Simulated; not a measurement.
**B$_{8}$N$_{7}$ (charge +3): single-point calculation**

- system: B$_{8}$N$_{7}$ (defect cell, 15 atoms in the cell, total charge +3)
- method: DFT LDA, scalar-relativistic, plane waves, PAW, PAW set soft_1, no spin polarisation

The structure derives from a Materials Project entry. Figures and captions count atoms from 1; the log counts them from 0 in places.

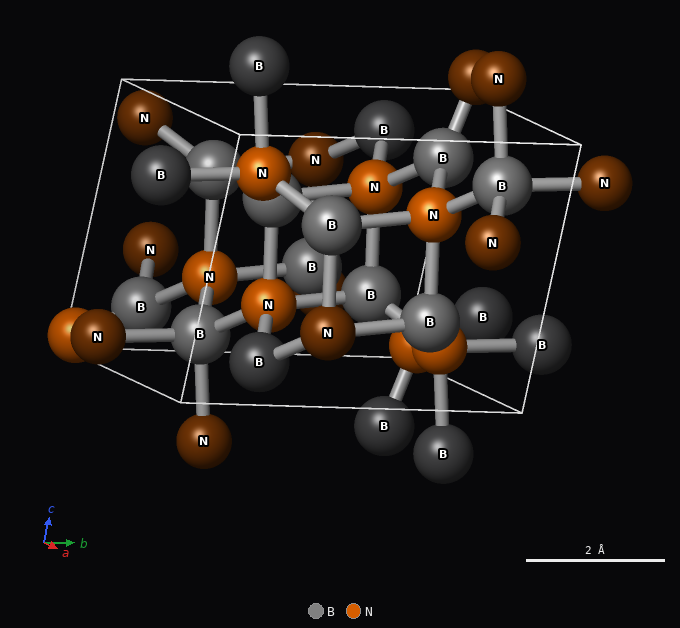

**Figure 1.** The input geometry (ball-and-stick view of the cell of the calculation, seen slightly off an axis; neighbours outside the cell are drawn fainter). Near neighbours in the crystal (not all of them lie inside the picture): B has 4 N at 1.52 to 1.58 Å; B has 3 N at 1.08 to 1.58 Å; N has 4 B at 1.52 to 1.58 Å; N has 2 B at 1.08 to 1.26 Å.

The input
```yaml
crystal:
  lattice:
    - [0.0, 0.0, -5.0414929705]
    - [-4.366750825, 0.0, -2.5207464853]
    - [0.0, 4.366750825, -2.5207464853]
  atoms:
    - { symbol: B, position: [0.9240566984, 0.8259433016, 0.8259433016] }
    - { symbol: B, position: [0.4240566984, 0.8259433016, 0.8259433016] }
    - { symbol: B, position: [0.5, 0.6740566984, 0.3259433016] }
    - { symbol: B, position: [0.0, 0.6740566984, 0.3259433016] }
    - { symbol: B, position: [0.5, 0.3259433016, 0.6740566984] }
    - { symbol: B, position: [0.0, 0.3259433016, 0.6740566984] }
    - { symbol: B, position: [0.5759433016, 0.1740566984, 0.1740566984] }
    - { symbol: B, position: [0.0759433016, 0.1740566984, 0.1740566984] }
    - { symbol: "N", position: [0.75, 0.1877092656, 0.8122907344] }
    - { symbol: "N", position: [0.3122907344, 0.6877092656, 0.6877092656] }
    - { symbol: "N", position: [0.8122907344, 0.6877092656, 0.6877092656] }
    - { symbol: "N", position: [0.6877092656, 0.3122907344, 0.3122907344] }
    - { symbol: "N", position: [0.1877092656, 0.3122907344, 0.3122907344] }
    - { symbol: "N", position: [0.233807027, 0.9411092667, 0.0912766792] }
    - { symbol: "N", position: [0.75, 0.8122907344, 0.1877092656] }
total_charge: 3
basis:
  ecutwfc: 420
kpoints:
  mp_grid: { grid: [6, 6, 6] }
hamiltonian:
  xc: lda
  pseudopotentials: { kind: paw, paw: { folder: soft_1 } }
scf:
  occupations: { method: gaussian, width: 0.05 }
output:
  forces: true
  stress: true
  eigenvalues: true
  write_density: true
  write_potential: true
  elf: true
  volumetric_format: npy
```

Machine: 4 threads of Arm Neoverse N1, 98 GiB of memory available, shared host.

Command:
```bash
dft run input.yaml --threads 4 --pin off --max-ram 8192MiB --backend cpu --events-out ev --progress --plain --runs-dir out
```

What the program printed
```
Warning: [file] the record states the generating functional pbe (its physics header spells it `PBE`), which answers neither for hamiltonian.xc's functional nor for the lda family's — results may be inconsistent (PPs are generated against a specific XC)
Warning: [file] the record states the generating functional pbe (its physics header spells it `PBE`), which answers neither for hamiltonian.xc's functional nor for the lda family's — results may be inconsistent (PPs are generated against a specific XC)
Engine: dft, aarch64-unknown-linux-gnu
Pseudopotentials: kind: paw
Pseudopotential: B, paw, valence charge 3, recommended cutoff 420 eV (normal), [file]
Pseudopotential: N, paw, valence charge 5, recommended cutoff 420 eV (normal), [file]
Functional definition: SPW92
  exchange = slater_x
  correlation = pw_c
Crystal: 15 atoms, lattice volume = 96.134 Å³
Basis set: ecut = 420 eV, 1945 PW (Γ)
Bands: 43, of which v1, the nominal top of the filled ones, is band 28 counted from 1 (27 counted from 0)
Symmetry: 2 space group operations
Space group: Cm (ITA 8), of the structure as read, at distance tolerance 4.6e-5 Å
k-points: 68 of 216 (time reversal used)
Non-local potential: B, projectors of the file, l = 0: 2, l = 1: 2, l = 2: 1
Non-local potential: N, projectors of the file, l = 0: 2, l = 1: 2, l = 2: 1
PAW form: soft (Blöchl's): semilocal exchange-correlation on the pseudo side does not see the compensation charge
PAW frozen core: B, regenerated for the run's functional, and the local potential with it (the file was generated under x = pbe(κ = 0.804, μ = 0.2195149727645171), c = pbe(β = 0.06672455060314922))
PAW frozen core: N, regenerated for the run's functional, and the local potential with it (the file was generated under x = pbe(κ = 0.804, μ = 0.2195149727645171), c = pbe(β = 0.06672455060314922))
PAW one-centre angular grid: B, 110 points (default); XC on 64 Gauss nodes
PAW one-centre angular grid: N, 110 points (default); XC on 64 Gauss nodes
Initial density: superposition of atomic densities (chi_scale 0.1, normalization cell, long waves kept (reshape's long-wave potential 0.04 eV rms))
Initial wavefunctions: pseudopotential atomic-orbital guess
Functional: x = slater, c = lda
SCF iter   1: F=—  HF=-3872.307495 eV  |F-HF|=—  |Δ(HF+E_count)|=         —  Δρ=2.36e-1  dr2=5.54e1  ethr=3.10e-3  ⟨swp⟩=6.0  Hψ=12036  notcnv=0  defer=377
preconditioner: auto → Resta (q_TF=auto, 2.493 Å⁻¹)  ε∞=3.7  [insulator: Δε(μ)=2.494 eV  Ē_g=17.227 eV  σ=0.050 eV  W_gap=1.00  n_scr=18 (ndim 8)  ℏωp=28.3 eV  f_vac=0.000  D(μ)=0.00/eV (n_scr^D=0)  ε∞_Penn≈3.7]
SCF iter   2: F=—  HF=-3854.725750 eV  |F-HF|=—  |Δ(HF+E_count)|=    1.76e1  Δρ=7.73e-2  dr2=4.27e0  ethr=3.10e-3  ⟨swp⟩=4.0  Hψ=7551  notcnv=0  defer=690
preconditioner: auto → Kerker (q_TF=auto, 2.493 Å⁻¹)  [metal: Δε(μ)=0.025 eV  Ē_g=15.686 eV  σ=0.050 eV  W_gap=0.28  n_scr=18 (ndim 8)  ℏωp=28.3 eV  f_vac=0.000  D(μ)=0.89/eV (n_scr^D=0)]
SCF iter   3: F=—  HF=-3853.455710 eV  |F-HF|=—  |Δ(HF+E_count)|=    1.27e0  Δρ=3.77e-2  dr2=1.13e0  ethr=3.10e-3  ⟨swp⟩=3.1  Hψ=5646  notcnv=0  defer=668
SCF iter   4: F=—  HF=-3853.022340 eV  |F-HF|=—  |Δ(HF+E_count)|=   4.33e-1  Δρ=6.75e-3  dr2=3.78e-2  ethr=2.01e-3  ⟨swp⟩=2.0  Hψ=4307  notcnv=0  defer=668
SCF iter   5: F=—  HF=-3853.017164 eV  |F-HF|=—  |Δ(HF+E_count)|=   5.18e-3  Δρ=1.97e-3  dr2=4.04e-3  ethr=6.76e-5  ⟨swp⟩=2.3  Hψ=5587  notcnv=0  defer=657
SCF iter   6: F=—  HF=-3853.016897 eV  |F-HF|=—  |Δ(HF+E_count)|=   2.67e-4  Δρ=4.21e-4  dr2=2.27e-4  ethr=7.21e-6  ⟨swp⟩=2.3  Hψ=3712  notcnv=0  defer=657
SCF iter   7: F=—  HF=-3853.016874 eV  |F-HF|=—  |Δ(HF+E_count)|=   2.30e-5  Δρ=1.18e-4  dr2=1.71e-5  ethr=4.06e-7  ⟨swp⟩=2.1  Hψ=4137  notcnv=0  defer=657
SCF iter   8: F=—  HF=-3853.016874 eV  |F-HF|=—  |Δ(HF+E_count)|=   4.44e-7  Δρ=2.82e-5  dr2=8.85e-7  ethr=3.05e-8  ⟨swp⟩=2.8  Hψ=4328  notcnv=0  defer=657
SCF iter   9: F=-3853.016874 eV  HF=-3853.016874 eV  |F-HF|=3.69e-8  |Δ(HF+E_count)|=   1.83e-7  Δρ=7.85e-6  dr2=6.16e-8  ethr=1.79e-10  ⟨swp⟩=19.2  Hψ=24806  notcnv=0
SCF 1 converged in 9 iterations: F = -3853.016874 eV  dr2 = 6.16e-8
  greatest PAW one-centre occupation: 0.858 electrons in one spin orbital (limit 2), on the N atom at site 13 (counted from 0), in its partial waves of l = 0
SCF converged after 9 iterations
Free energy (F): -3853.016874 eV
Harris-Foulkes:  -3853.016874 eV  (|F-HF|=3.69e-8)
Internal energy: -3853.014813 eV  (E = F + TS)
E sigma→0 (E₀):  -3853.015843 eV
Entropy (-TS):   -0.002061 eV (-0.137 meV/atom)
Fermi energy:    9.162477 eV
--- Per-component energies (eV) ---
  E_band       = 88.205866
  E_kinetic    = 1268.078015
  E_local      = -1479.453297  (includes V_loc(G=0)·N_el)
  E_nonlocal   = 321.397384
  E_hartree    = 473.159816
  E_xc         = -641.951251
  E_vxc        = -792.539723  (∫ρ·V_xc dr)
  E_paw        = -1411.458208  (= ΣΔE_a)
  E_vpaw       = -175.603927  (= ΣTr[D̂ρ^β])
  E_aug_tail   = 0.006019  (compensation charges beyond the density's cutoff)
  E_ewald      = -2383.720272
  E_core_change = 0.926982  (= ΣΔE_core)
  E_smearing   = -0.002061  (= −TS)
  E_closure    = -0.000000  (closes the sum)
  E_deformation_potential = 57.860399  (in the stress; not in F)
  Σ components = -3853.016874   (vs F -3853.016874, Δ=0.00e0)
--- Forces (eV/Å), atoms counted from 1 ---
  atom   1  B     -0.51355505     0.48263571    -0.00000000
  atom   2  B      6.51802529    -7.95711034     0.00000000
  atom   3  B      0.70334496     0.83736480    -2.88826734
  atom   4  B      0.70334496     0.83736480     2.88826734
  atom   5  B     -2.08413625    -2.19916657    -4.17499613
  atom   6  B     -2.08413625    -2.19916657     4.17499613
  atom   7  B      0.49022032    -0.50043227     0.00000000
  atom   8  B    -29.09167897    13.83280509    -0.00000000
  atom   9  N      0.63319752     0.57172906     0.00000000
  atom  10  N     -0.18663951    -0.78498017     1.23941674
  atom  11  N     -0.18663951    -0.78498017    -1.23941674
  atom  12  N     -1.78248101     0.31276020     2.10188207
  atom  13  N     -1.78248101     0.31276020    -2.10188207
  atom  14  N     28.70621064    -2.67109232     0.00000000
  atom  15  N     -0.04279441    -0.09065310     0.00000000
  max |Σ_I F_I| component: 1.98e-4 eV/Å
--- Stress (GPa, compression-positive) ---
       73.727291     -38.913277       0.000000
      -38.913269      41.938893      -0.000000
        0.000000      -0.000000      19.378877
  P = ⅓ Tr σ = 45.0150 GPa (450.150 kbar)
--- Band table (eV; the first three rows and the last of 68) ---
  k-point 0: bands = ["-10.0844", "-7.7465", "-6.3238", "-6.1770", "-5.7252", "-5.2050", "-4.8877", "-0.3041", "-0.2167", "-0.0859", "1.1946", "1.2783", "1.7713", "1.8593", "2.2861", "3.1540", "4.4044", "4.4472", "4.9892", "5.6826", "6.1713", "6.6535", "7.3187", "7.4163", "7.4818", "8.3179", "8.6694", "9.2304", "9.3183", "13.9287", "15.1443", "15.3399", "15.9676", "16.5799", "16.9020", "17.5651", "18.1371", "18.3587", "18.6377", "18.7309", "18.8927", "19.2521", "20.3540"]
  k-point 1: bands = ["-9.9642", "-7.8792", "-6.4566", "-6.3523", "-5.7063", "-5.0194", "-4.9175", "-0.2814", "-0.1201", "-0.0504", "1.1886", "1.4321", "1.7408", "1.9948", "2.8071", "3.0309", "4.2492", "4.4641", "5.0441", "5.3128", "6.4509", "6.6484", "7.1689", "7.2920", "7.3731", "8.3680", "8.4566", "9.0779", "9.2781", "13.5272", "14.9045", "15.1351", "16.0827", "16.6958", "16.8798", "17.7211", "18.1804", "18.2983", "18.6185", "18.9682", "19.1729", "19.5384", "20.0331"]
  k-point 2: bands = ["-9.6300", "-8.2909", "-6.8248", "-6.4072", "-5.5419", "-4.9753", "-4.9068", "-0.6133", "-0.0057", "0.6515", "1.1001", "1.5972", "2.1073", "2.4220", "2.9450", "3.4146", "3.7014", "4.6217", "4.8075", "5.4821", "6.0482", "6.4048", "6.9306", "6.9707", "7.6610", "7.8849", "8.3761", "8.9814", "9.4114", "12.8179", "14.0649", "14.8062", "16.2825", "16.5061", "17.3030", "17.9399", "18.3061", "18.7570", "18.8322", "19.1831", "19.5258", "19.6314", "19.9321"]
  k-point 67: bands = ["-8.9440", "-8.2381", "-7.5843", "-7.4526", "-5.2692", "-4.9426", "-4.7132", "-0.3787", "0.7380", "0.8859", "1.2576", "2.1974", "2.6009", "2.8465", "3.0076", "3.5321", "3.6241", "4.7185", "4.9314", "5.1987", "5.4927", "5.5310", "6.0565", "6.9725", "7.4130", "7.6196", "8.0255", "8.5160", "10.0602", "12.2448", "13.0694", "13.4545", "14.8993", "16.9222", "17.8887", "18.5529", "18.7653", "18.8158", "19.2788", "19.6571", "20.1119", "20.1837", "20.3982"]
```

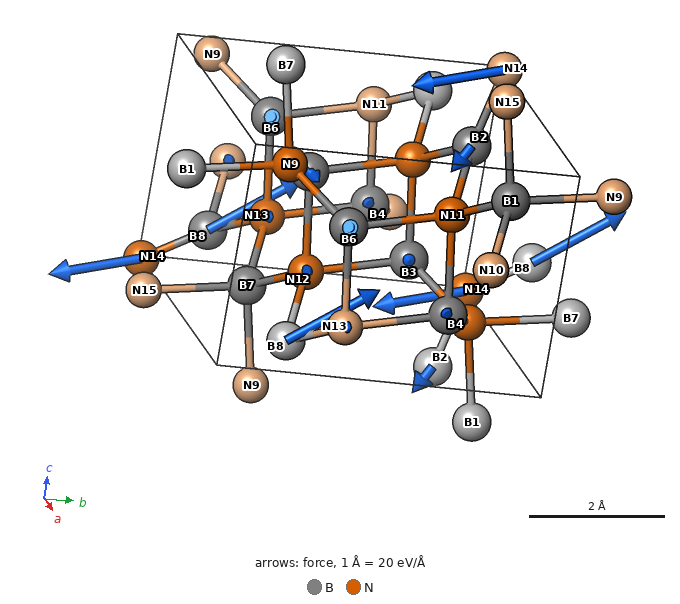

**Figure 2.** Forces on the atoms as blue arrows (ball-and-stick view of the cell of the calculation, seen slightly off an axis; neighbours outside the cell are drawn fainter; atoms are numbered from 1 in the order of the input); the smallest are left out. The largest act on B8 (32.21 eV/Å); N14 (28.83 eV/Å); B2 (10.29 eV/Å). The geometry is not a stationary point of this energy.

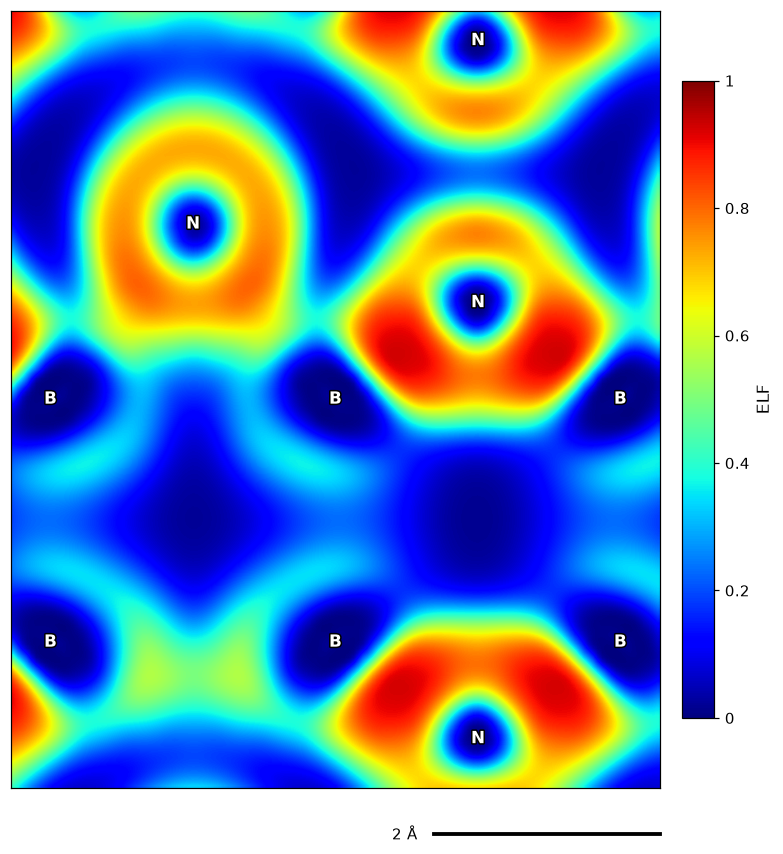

**Figure 3.** Electron localisation function on the (011) plane of the calculation cell. The fields are those of the smooth PAW valence density.

Key numbers

| quantity | value |
| --- | --- |
| outcome | converged |
| electrons treated | 56 |
| free energy | −3853.0169 eV |
| Fermi energy | 9.162 eV |
| gap on the k-point mesh | none (metallic) |
| pressure | 45.02 GPa |
| largest force (length of the vector) | 32.213 eV/Å |
| wall time | 23 s (CPU time 87 s) |
| peak memory | 0.5 GiB |

The program warns: the PAW datasets were made with another functional.
